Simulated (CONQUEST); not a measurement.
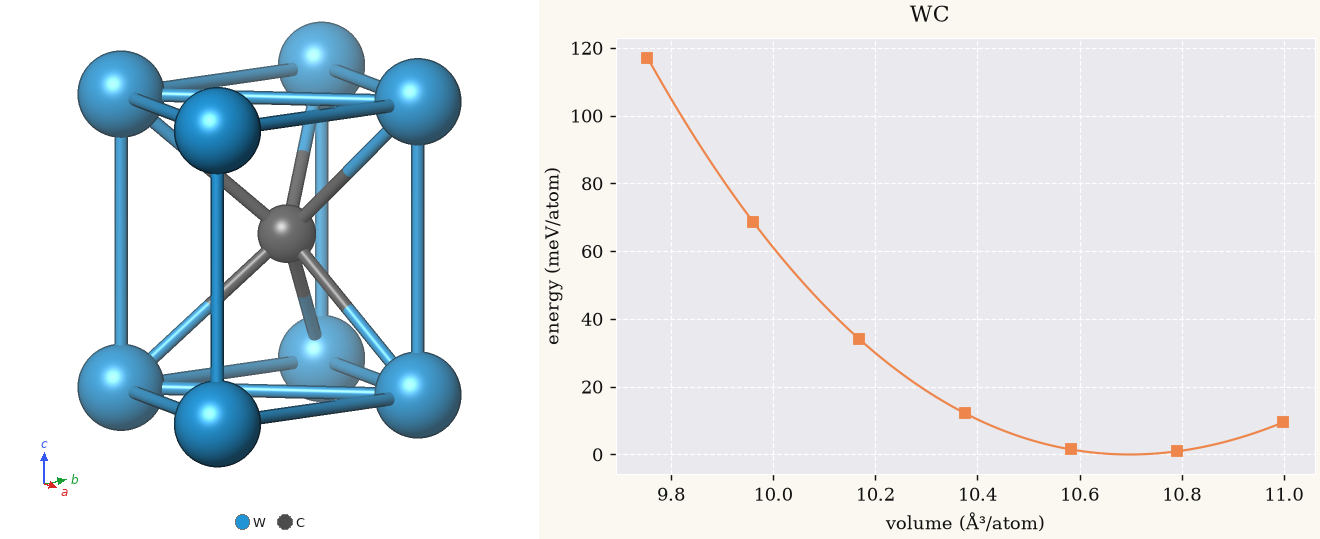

Plotted: energy against volume for WC, space group P-6m2 (No. 187). The conventional cell is drawn beside the plot.

Cell as given: a = 2.837 Å, b = 2.906 Å, c = 5.034 Å, α = 90.00°, β = 90.00°, γ = 90.00°; 4 atoms.

Calculation (CONQUEST 1.3): DFT in numerical atomic orbitals with pseudopotentials, no spin polarisation; energies at scaled volumes of the given cell, shape and fractions fixed, counted from the fit's minimum, third-order Birch-Murnaghan fit. Level: PBE.

k mesh 7×7×4; occupations Fermi–Dirac; smearing width 0.05 eV; potentials PseudoDojo NC PBE; program settings basis DZP, grid points 32,32,48.

### How stiff is the solid, and where is its volume at rest?

A third-order Birch–Murnaghan fit gives V0 = 10.70 Å³/atom, B0 = 379 GPa and B′ = 4.6.

Keep in mind: shape and atomic fractions are frozen while scaling, which makes layered, chain and framework solids too stiff.

The computed values:

| volume (Å³/atom) | energy (meV/atom) |
| --- | --- |
| 9.75 | 117 |
| 9.96 | 69 |
| 10.17 | 34 |
| 10.38 | 12 |
| 10.58 | 2 |
| 10.79 | 1 |
| 11.00 | 10 |

Time and hardware: the PBE equation of state behind this took 15 min of wall time on one thread of Intel Xeon Platinum 8375C (Ice Lake). The host was shared with other jobs, which can slow a run.
